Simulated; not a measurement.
# Structure of PbO₂

PbO₂, cubic, space group Fm3̄m (No. 225), with a = 5.329 Å. This is the relaxed structure, by PBEsol.

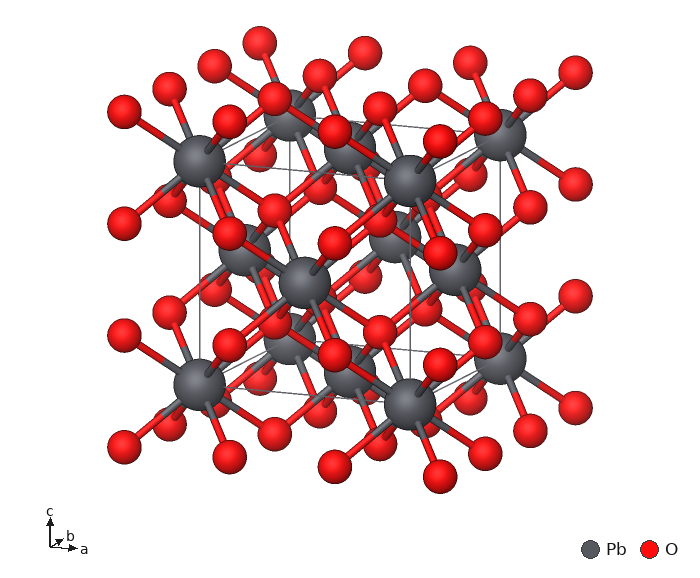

Thin lines mark the conventional cell. Atoms beyond the cell are drawn where they complete the neighbours of those inside.

Each Pb has eight O neighbours, 2.31 Å away, at the corners of a regular cube. The PbO₈ cubes share edges with one another. Each O is bound to four Pb. Taken together, the bonds run through the whole crystal in three dimensions.

The conventional cell holds 4 formula units in 151.3 Å³, which makes a density of 10.50 g/cm³.

Cost of the run (cell relaxation, PBEsol, PbO2, 3 atoms, k-mesh 16×16×16, cutoff 420 eV): 5.2 s of wall time on 4 threads of Arm Neoverse V1, shared host.
